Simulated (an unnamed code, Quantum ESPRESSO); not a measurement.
# BP (F-43m): from the cell to the phonon bands, part 5 of 5

Aim: the phonon dispersion of BP (F-43m), checked by a second program.

Quantum ESPRESSO 7.5; DFT LDA, scalar-relativistic, plane waves, PseudoDojo norm-conserving pseudopotentials.

So far. Step 12 (The LO-TO splitting (1 0 0)): The field moves one mode, from 821 to 829 cm⁻¹; the others stay. Step 15 (The two compared: QE PseudoDojo and the unnamed code, PseudoDojo): At the solved wavevectors the largest difference (acoustic modes at Γ apart) is 0.001 % of the highest mode.

### 16. Cross-check with the unnamed code

The same cell goes through another code, with its own cutoff. It uses its own PAW datasets, so the potentials differ. Its k mesh is centred on Γ.

This step: DFT LDA, scalar-relativistic, plane waves, PAW (unnamed code).

Contents of input.yaml:

```yaml
crystal:
  lattice:
    - [-2.243406875, 0.0, 2.243406875]
    - [0.0, 2.243406875, 2.243406875]
    - [-2.243406875, 2.243406875, 0.0]
  atoms:
    - { symbol: B, position: [0.0, 0.0, 0.0] }
    - { symbol: P, position: [0.25, 0.25, 0.25] }
kpoints:
  mp_grid: { grid: [12, 12, 12] }
hamiltonian:
  xc: lda
scf:
  occupations: { method: fixed }
output:
  eigenvalues: true
phonons:
  method: dfpt
  dielectric: true
  rigid_motions: translations
  qmesh: [4, 4, 4]
  temperatures: { t_max: 1000, t_step: 50 }
  qpath:
    path:
      - [[0.0, 0.0, 0.0], [0.0, 0.5, 0.5], [0.0, 0.625, 0.375]]
      - [[-0.375, 0.375, 0.0], [0.0, 0.0, 0.0], [0.0, 0.5, 0.0], [-0.25, 0.5, 0.25], [0.0, 0.5, 0.5]]
    npoints: 12
```

Started as:

```console
$ dft run input.yaml --threads 8 --pin off --max-ram 16384MiB --backend cpu --events-out ev --progress --plain --runs-dir out
```

Numbers of over 12 decimals in the logs are rounded to 6 here.

The log of the run:

```text
[...]
Crystal: 2 atoms, lattice volume = 22.582 Å³
Basis set: ecut = 420 eV, 459 PW (Γ), exchange–correlation on 48×48×48 points (8 copies of the dense FFT grid, shifted against one another)
Bands: 8, of which v1, the nominal top of the filled ones, is band 4 counted from 1 (3 counted from 0)
Symmetry: 24 space group operations
k-points: 280 of 1728 (irreducible under 4 space group operations, time reversal used)
[...]
SCF iter   1: F=—  HF=-876.638992 eV  |F-HF|=—  |Δ(HF+E_count)|=         —  Δρ=5.38e-3  dr2=5.05e-3  ethr=1.77e-3  ⟨swp⟩=5.1  Hψ=16467  notcnv=0  defer=544
[...]
SCF iter   8: F=-876.637882 eV  HF=-876.637882 eV  |F-HF|=7.84e-12  |Δ(HF+E_count)|=  3.16e-11  Δρ=1.95e-7  dr2=9.79e-12  ethr=1.25e-12  ⟨swp⟩=10.4  Hψ=15889  notcnv=0
SCF 1 converged in 8 iterations: F = -876.637882 eV  dr2 = 9.79e-12
[...]
NSCF: frozen V_eff on 2 k-points
[...]
Bands: 5, of which v1, the nominal top of the filled ones, is band 4 counted from 1 (3 counted from 0)
k-points: 182 of 1728 (irreducible under 6 space group operations, time reversal used)
[...]
Eigensolver: Dense (182 Hₖ)
SCF iter   1: F=—  HF=-876.638599 eV  |F-HF|=—  |Δ(HF+E_count)|=         —  Δρ=1.93e-4  dr2=1.04e-6  ethr=1.00e-1
[...]
SCF iter   3: F=-876.638600 eV  HF=-876.638600 eV  |F-HF|=2.65e-8  |Δ(HF+E_count)|=   4.35e-7  Δρ=1.11e-5  dr2=3.38e-8  ethr=3.40e-9
SCF 1 converged in 3 iterations: F = -876.638600 eV  dr2 = 3.38e-8
[...]
SCF converged after 8 iterations
Free energy (F): -876.637882 eV
[...]
Internal energy: -876.637882 eV  (E = F + TS)
E sigma→0 (E₀):  -876.637882 eV
Fermi energy:    9.522516 eV
[...]
--- Band table (eV; the first three rows and the last of 280) ---
[...]
ASR residual: 1.192e-4 → 0.000e0 eV/Å²; symmetrization residual: 2.802e-7 eV/Å²
  ASR residual per site (eV/Å²): 1.83e-5 1.19e-4
  Γ frequencies (cm⁻¹): 0.00 0.00 0.00 822.71 822.71 822.71
  ε∞ (high-frequency dielectric tensor):
        9.179119    -0.000000     0.000000
       -0.000000     9.179119     0.000000
        0.000000     0.000000     9.179119
  ε⁰ (static dielectric tensor: ions relaxed, cell fixed):
        9.347768    -0.000000     0.000000
       -0.000000     9.347768    -0.000000
        0.000000    -0.000000     9.347768
  ε⁰ − ε∞ (ionic part):
        0.168649     0.000000     0.000000
        0.000000     0.168649    -0.000000
        0.000000    -0.000000     0.168649
[...]
Born effective charges Z* (e; rows j = field, columns β = displacement):
    site 0:
        -0.64790   -0.00000   -0.00000
         0.00000   -0.64790    0.00000
         0.00000   -0.00000   -0.64790
    site 1:
         0.64790    0.00000    0.00000
        -0.00000    0.64790   -0.00000
        -0.00000    0.00000    0.64790
  Z* charge neutrality: 6.577e-8 e pre-enforcement
[...]
optical modes at Γ without the LO–TO term, one row a degenerate level:
      ω (cm⁻¹)  modes    IR ((D/Å)²/amu)
        822.71      3             3.6257
  optical modes at Γ + LO–TO along q̂ = [1.0000, 0.0000, 0.0000]:
      ω (cm⁻¹)  modes    IR ((D/Å)²/amu)
        822.71      2             2.4171
        830.23      1             1.2086
  optical modes at Γ + LO–TO along q̂ = [0.0000, 1.0000, 0.0000]:
      ω (cm⁻¹)  modes    IR ((D/Å)²/amu)
        822.71      2             2.4171
        830.23      1             1.2086
  optical modes at Γ + LO–TO along q̂ = [0.0000, 0.0000, 1.0000]:
      ω (cm⁻¹)  modes    IR ((D/Å)²/amu)
        822.71      2             2.4171
        830.23      1             1.2086
--- Phonons (arbitrary-q DFPT): 8 irreducible q on the 4×4×4 mesh ---
[...]
interpolated dispersion: 75 rows × 6 modes
[...]
```

Run time: 39 s. Hardware: 8 threads of Intel Xeon at 2.70GHz, shared host; peak memory 1.1 GiB.

This step gave:

* gap on the k-mesh: 1.142 eV
* sum-rule residual before enforcement: 1.19e-4 eV/Å²
* miss of the charge sum rule: 6.58e-8 e
* estimated error of the dielectric tensor: 0.02548
* estimated error of the Born charges: 0.005423 e
* mean frequency: 554 cm⁻¹
* Debye temperature (second moment): 1112 K
* logarithmic mean frequency: 498.6 cm⁻¹
* highest optical zone-centre mode (no LO-TO term): 822.7 cm⁻¹
* lowest optical zone-centre mode: 822.7 cm⁻¹
* mean high-frequency dielectric constant: 9.179
* largest Born charge in size (third of the trace): 0.6479 e
* mean static dielectric constant: 9.348
* highest mode moved by the LO-TO term: 830.2 cm⁻¹

Transverse modes. Infrared lines, with heights relative to the strongest:

| position (cm⁻¹) | label | IR intensity ((D/Å)²/amu), degenerate modes summed, relative |
| --- | --- | --- |
| 823 | T2 | 100 |

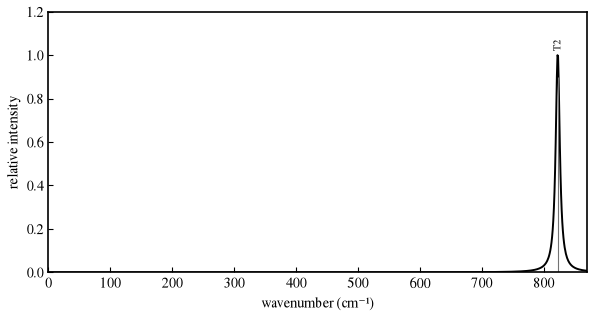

The infrared spectrum, broadened with Lorentzians of width 8 cm⁻¹; bars mark the lines.

### 17. Side by side: QE PseudoDojo and the unnamed code, PAW

Worked out from the results:

```yaml
root_mean_square_difference: 1.25 cm⁻¹
largest_difference: 2.18 cm⁻¹
root_mean_square_difference_on_the_path: 1.2 cm⁻¹
largest_difference_on_the_path: 2.2 cm⁻¹
```

The 12 of 45 modes that differ most. Frequencies side by side:

| q (reciprocal lattice) | mode | QE PseudoDojo (cm⁻¹) | unnamed code, PAW (cm⁻¹) |
| --- | --- | --- | --- |
| 0 0 -0.5 | 5 | 782.9 | 784.5 |
| 0 0 -0.5 | 6 | 782.9 | 784.5 |
| 0 0.25 0.25 | 4 | 766.1 | 767.5 |
| 0 0.25 -0.5 | 4 | 718.5 | 720.4 |
| 0 0.25 -0.5 | 5 | 747.2 | 748.8 |
| 0 0.25 -0.25 | 4 | 730.4 | 732 |
| 0 0.25 -0.25 | 5 | 758.7 | 760.3 |
| 0 -0.5 -0.5 | 4 | 729.9 | 731.7 |
| 0 -0.5 -0.5 | 5 | 729.9 | 731.7 |
| 0 -0.5 -0.5 | 6 | 804.4 | 806 |
| 0.25 -0.5 -0.25 | 4 | 684 | 686.1 |
| 0.25 -0.5 -0.25 | 5 | 730 | 731.7 |

The two runs side by side. Further quantities:

| quantity | QE PseudoDojo | unnamed code, PAW |
| --- | --- | --- |
| mean ε∞ | 9.159 | 9.179 |
| largest Born charge in size (e; the first before, the second after the charge sum rule) | 0.646 | 0.648 |

The interpolated bands of the two lie on top of each other.

At the solved wavevectors the largest difference (acoustic modes at Γ apart) is 0.3 % of the highest mode.

### 18. What came out

* space group after relaxation: F-43m
* volume per atom: 11.3 Å³
* gap on the k-mesh: 1.16 eV
* highest optical zone-centre mode (no LO-TO term): 821.4 cm⁻¹
* highest mode moved by the LO-TO term: 828.8 cm⁻¹
* mean high-frequency dielectric constant: 9.16
* largest Born charge in size (third of the trace): 0.646 e
* mean static dielectric constant: 9.33
* q mesh: 4×4×4
* lowest mode on the q mesh (acoustic ones at the zone centre apart): 179.0 cm⁻¹
* zero-point energy per atom: 102.8 meV
* heat capacity at 300 K: 14.5 J/(mol atoms K)
* vibrational entropy at 300 K: 9.87 J/(mol atoms K)
* imaginary modes on the q mesh: none
* largest difference from the unnamed code, PseudoDojo: 0.01 cm⁻¹

What this shows: BP (F-43m) is dynamically stable on the 4×4×4 mesh; its spectrum reaches 829 cm⁻¹. At the LDA level the optical modes of BP (F-43m) at the zone centre (no LO-TO term) lie at 821 cm⁻¹. Along the directions run, the highest mode that the macroscopic field moves lies at 829 cm⁻¹. Lattice motion raises the mean dielectric constant from 9.159 to 9.326. The Lyddane-Sachs-Teller relation holds: (ωLO/ωTO)² is 1.02 and ε₀/ε∞ is 1.02. QE PseudoDojo and the unnamed code, PseudoDojo agree to 0.01 cm⁻¹ (0.001 % of the highest mode compared) on all solved modes but the acoustic ones at Γ, without the LO-TO term. QE PseudoDojo and the unnamed code, PAW differ by 1.2 cm⁻¹ in the root mean square and by 2.2 cm⁻¹ at most, 0.3 % of the highest mode compared (acoustic modes at Γ left out; ph.x's values are those before the sum rule). These are harmonic frequencies at zero temperature: anharmonic shifts and linewidths and thermal expansion are left out.

Calculation against experiment:

```
                                      quantity  measured  LDA PseudoDojo norm-conserving, Quantum ESPRESSO  LDA PseudoDojo norm-conserving           LDA
                        lattice constant a (Å)    4.5383                                    4.487 (-1.1 %)                               -             -
Raman mode, TO at Gamma (T2), ambient … (cm⁻¹)       794                                      821 (+3.5 %)                    821 (+3.5 %)  823 (+3.6 %)
```

Measured values from arxiv:1906.04101 (2019) and arxiv:1505.05714 (2015).

Verdict: The lattice constant a is off by -1.1 %: fair agreement. The Raman mode is off by +3.5 % at LDA PseudoDojo norm-conserving, Quantum ESPRESSO: fair agreement. The grades are ours: good and fair within 0.7 and 1.5 % for the lattice constant a and 3 and 7 % for the Raman mode. Zero-point motion and thermal expansion (measured at up to 300 K) are not in the computed lattice constants and Raman mode.

[Host names and launcher messages were left out of these logs when they were recorded.]

[Logs are printed without paths, hosts, clocks, repeated set-up lines and the standing remarks that a program may print on its own settings, such as how far it seeks lower states.]

[Hosts, paths, dates, database ids (printed as entryN), source tags and the programs' standing remarks are cut or masked in the printed files.]
